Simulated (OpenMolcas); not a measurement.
Multiconfigurational calculation for Ti³⁺

Ti³⁺, among 6 point charges of −1 e at 2.27 Å, octahedron (Oh), whose field is part of the energies. Computed at this level: state-averaged CASSCF, active space 1 electron in the shell 3d, basis ANO-RCC-VDZP, DKH2 scalar Hamiltonian, spin-orbit coupling by RASSI with atomic mean-field integrals (OpenMolcas).

## Summary

```
                                 quantity                                                                  value
                                  outcome                                                              converged
      energy of the lowest spin-free term                                                     −855.28078 hartree
    energy of the lowest spin-orbit level                                                     −855.28119 hartree
largest spread among components of a term                                                               0.0 cm⁻¹
                                 hardware  1 thread of AMD EPYC (Zen 4), 64 GiB of memory available, shared host
                                wall time                                                                  1.4 s
```

## Remarks

Limits: point charges lack covalency, field too small at true ligand charges.

## Input
```
&GATEWAY
Coord
1

Ti 0.0 0.0 0.0
Basis=ANO-RCC-VDZP
Group=XYZ
NoMove
AngMom=0.0 0.0 0.0
AMFI
XField
3 Angstrom 0
2.270000 0.000000 0.000000 -1.000000
0.000000 2.270000 0.000000 -1.000000
0.000000 0.000000 2.270000 -1.000000
&SEWARD
&RASSCF
FileOrb=start.orb
Symmetry=1
Spin=2
nActEl=1 0 0
Inactive=3 6
Ras2=5 0
CIRoot=5 5 1
SDav=5
CIMx=300
Iter=120 100
PrWF=0.3
OrbListing=Nothing
MaxOrb=0
>>> COPY $Project.JobIph JOB001
&RASSI
NrOfJobIphs=1 5
1 2 3 4 5
IphNames
JOB001
EJob
SpinOrbit
DIPRint=1.0
SOCoupling=1000.0
Subsets=2
Property=9
'ANGMOM' 1 'ANGMOM' 2 'ANGMOM' 3 'MLTPL  1' 1 'MLTPL  1' 2 'MLTPL  1' 3
'AMFI' 1 'AMFI' 2 'AMFI' 3
SOProperty=3
'ANGMOM' 1 'ANGMOM' 2 'ANGMOM' 3
```

The file start.orb holds starting orbitals from an earlier step. A driver script formed the levels outside the program, from RASSI's spin-orbit matrix and the active-space energies, averaged over the components of each term or state.

Run as:
```bash
OMP_NUM_THREADS=1 MOLCAS_MEM=1689 MOLCAS_PROJECT=a pymolcas a.inp > a.log  # once for each step of the input, in one work folder
```

## The program's output (extracts)
```
--- SEWARD ---
Basis set label: TI.ANO-RCC...5S4P2D1F.

      Electronic valence basis set:
      ------------------
      Associated Effective Charge  22.000000 au
      Associated Actual Charge     22.000000 au
      Nuclear Model: Point charge

      Shell  nPrim  nBasis  Cartesian Spherical Contaminant
         s      21       5        X
         p      15       4        X
         d      10       2                 X
         f       6       1                 X
                  Relativistic Douglas-Kroll-Hess integrals:
                    - DKH order of Hamiltonian: 2
                    - DKH order of Properties : 0
                  Atomic mean-field integrals
--- RASSCF ---
Wave function specifications:
      -----------------------------

      Number of closed shell electrons          18
      Number of electrons in active shells       1
      Max number of holes in RAS1 space          0
      Max nr of electrons in RAS3 space          0
      Number of inactive orbitals                9
      Number of active orbitals                  5
      Number of secondary orbitals              20
      Spin quantum number                      0.5
      State symmetry                             1
Orbital specifications:
      -----------------------

      Symmetry species                           1   2
                                                ag  au
      Frozen orbitals                            0   0
      Inactive orbitals                          3   6
      Active orbitals                            5   0
      RAS1 orbitals                              0   0
      RAS2 orbitals                              5   0
      RAS3 orbitals                              0   0
      Secondary orbitals                         7  13
      Deleted orbitals                           0   0
      Number of basis functions                 15  19
      Number of CSFs                             5
      Number of root(s) required                 5
      Iter CI   SX   CI       RASSCF       Energy    max ROT     max BLB   max BLB  Level Ln srch  Step   QN
          iter iter root      energy       change     param      element    value   shift minimum  type update
 Nr of preliminary CI iterations:   1
        1   1    5    0  -855.19457445    0.00E+00  -2.12E-01*   5  11 2 -2.32E-01*  0.28   0.00    SX    NO
        2   1    5    0  -855.27526101   -8.07E-02* -1.11E-02    6  12 2  5.97E-02*  0.39   0.00    SX    NO
        3   1    4    0  -855.27697367   -1.71E-03*  6.37E-03    2  11 2  3.86E-03*  0.38   0.00    SX    NO
        4   1    4    0  -855.27703191   -5.82E-05* -9.74E-04    4  10 2  1.69E-03*  0.39   0.00    SX    NO
        5   1    4    0  -855.27703443   -2.53E-06* -3.49E-04    4  10 2  2.51E-04*  0.39   1.26    QN   YES
        6   1    3    0  -855.27703456   -1.25E-07*  6.21E-06    3   9 1 -1.08E-05   0.39   0.99    QN   YES
        7   1    2    0  -855.27703456   -1.35E-10  -6.66E-07    6  12 2 -1.64E-06   0.39   1.01    QN   YES
      Convergence after  7 iterations
        8   1    2    0  -855.27703456   -1.71E-12  -6.66E-07    6  12 2 -2.62E-07   0.39   1.01    QN   YES
      Natural orbitals and occupation numbers for root  1
      sym 1:   1.000000   0.000000   0.000000   0.000000   0.000000
      Natural orbitals and occupation numbers for root  2
      sym 1:   0.000000   0.000000   0.000000   1.000000  -0.000000
      Natural orbitals and occupation numbers for root  3
      sym 1:   0.000000   1.000000   0.000000   0.000000   0.000000
::    RASSCF root number  1 Total energy:   -855.28077655
::    RASSCF root number  2 Total energy:   -855.28077655
::    RASSCF root number  3 Total energy:   -855.28077655
::    RASSCF root number  4 Total energy:   -855.27142157
::    RASSCF root number  5 Total energy:   -855.27142157
--- RASSI ---
SPIN-FREE ENERGIES:
  (Shifted by EMIN (a.u.) =       -855.2807765511)

 SF State       Relative EMIN(au)   Rel lowest level(eV)    D:o, cm**(-1)      L_eff

     1             0.0000000000        0.0000000000              0.0000         2.0
     2             0.0000000000        0.0000000000              0.0000         2.0
     3             0.0000000000        0.0000000000              0.0000         2.0
     4             0.0093549837        0.2545620739           2053.1816         2.0
     5             0.0093549837        0.2545620739           2053.1816         2.0
     Dipole printing threshold changed to   1.00000000E+00
Eigenvalues of complex Hamiltonian:
   -----------------------------------
  (Shifted by EMIN (a.u.) =       -855.2807765511)

 SO State       Relative EMIN(au)   Rel lowest level(eV)    D:o, cm**(-1)     J-value

     1            -0.0004164816        0.0000000000              0.0000         1.6
     2            -0.0004164816        0.0000000000              0.0000         1.6
     3            -0.0004164816        0.0000000000              0.0000         1.3
     4            -0.0004164816        0.0000000000              0.0000         1.2
     5             0.0006849216        0.0299707070            241.7301         2.0
     6             0.0006849216        0.0299707070            241.7301         2.0
     7             0.0094290045        0.2679093246           2160.8344         2.2
     8             0.0094290045        0.2679093246           2160.8344         2.2
     9             0.0094290045        0.2679093246           2160.8344         1.2
    10             0.0094290045        0.2679093246           2160.8344         1.2
Weights of the five most important spin-orbit-free states for each spin-orbit state.

 SO State  Total energy (au)           Spin-free states, spin, and weights
 -------------------------------------------------------------------------------------------------------
    1        -0.000416       3 0.5  0.6617    2 0.5  0.1657    1 0.5  0.1651    5 0.5  0.0055    4 0.5  0.0020
    2        -0.000416       2 0.5  0.5383    1 0.5  0.2771    3 0.5  0.1771    5 0.5  0.0051    4 0.5  0.0025
    3        -0.000416       3 0.5  0.4840    1 0.5  0.3706    2 0.5  0.1379    4 0.5  0.0049    5 0.5  0.0026
    4        -0.000416       1 0.5  0.5105    2 0.5  0.4814    4 0.5  0.0057    5 0.5  0.0018    3 0.5  0.0006
    5         0.000685       2 0.5  0.3333    3 0.5  0.3333    1 0.5  0.3333    4 0.5  0.0000    5 0.5  0.0000
    6         0.000685       1 0.5  0.3333    3 0.5  0.3333    2 0.5  0.3333    4 0.5  0.0000    5 0.5  0.0000
    7         0.009429       5 0.5  0.9925    2 0.5  0.0038    3 0.5  0.0037    1 0.5  0.0001    4 0.5  0.0000
    8         0.009429       5 0.5  0.9925    2 0.5  0.0038    3 0.5  0.0037    1 0.5  0.0001    4 0.5  0.0000
    9         0.009429       4 0.5  0.9925    1 0.5  0.0049    3 0.5  0.0013    2 0.5  0.0013    5 0.5  0.0000
   10         0.009429       4 0.5  0.9925    1 0.5  0.0049    3 0.5  0.0013    2 0.5  0.0013    5 0.5  0.0000
 -------------------------------------------------------------------------------------------------------
```

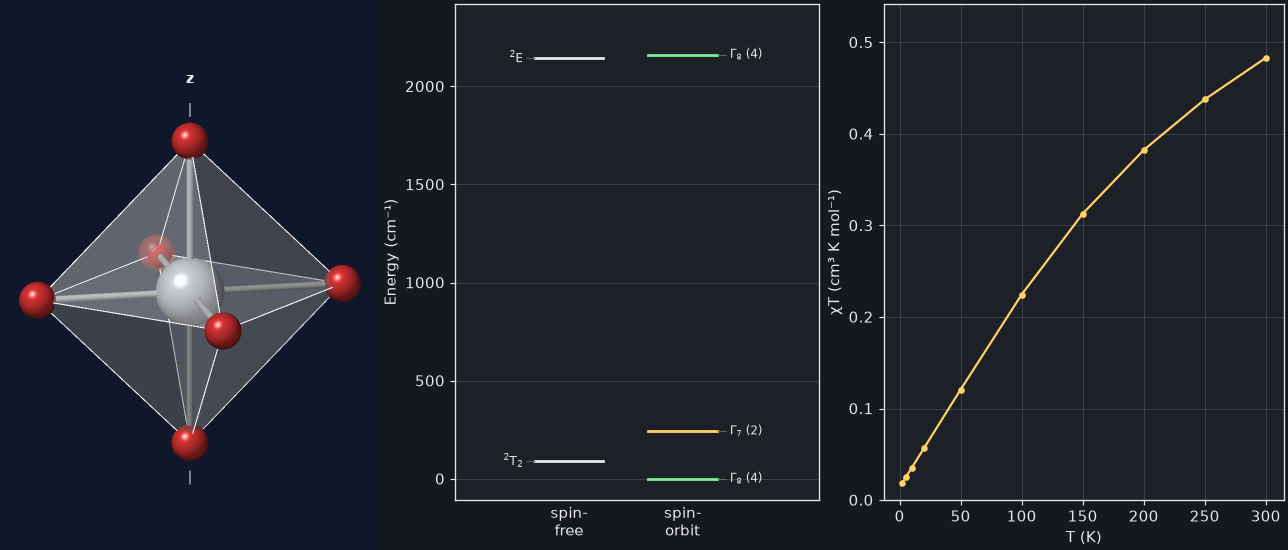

**Figure 1.** Ti³⁺ (3d) among 6 point charges of −1 e at 2.27 Å, arranged as: octahedron (Oh), with its levels and susceptibility. Labels give the representation in O, Td, D4 or D3 as the site allows (double group for half-integer spin) where it could be assigned and, in brackets, the degeneracy; spin-free states, where drawn, share the zero of the spin-orbit levels. Powder susceptibility by Van Vleck's formula. The ground level is Γ₈, 4-fold degenerate, 100 % from states of spin multiplicity 2. The next level lies at 242 cm⁻¹ (Γ₇). The lowest spin-free state is ²T₂, from the free-ion D term; of the same spin there follows at 2,050 cm⁻¹ (²E) above it. A ligand-field fit to the spin-free states gives |10Dq| = 2,050 cm⁻¹. χT is 0.0184 cm³ K mol⁻¹ at 2 K and 0.483 at 300 K, an effective moment of 1.97 μB.
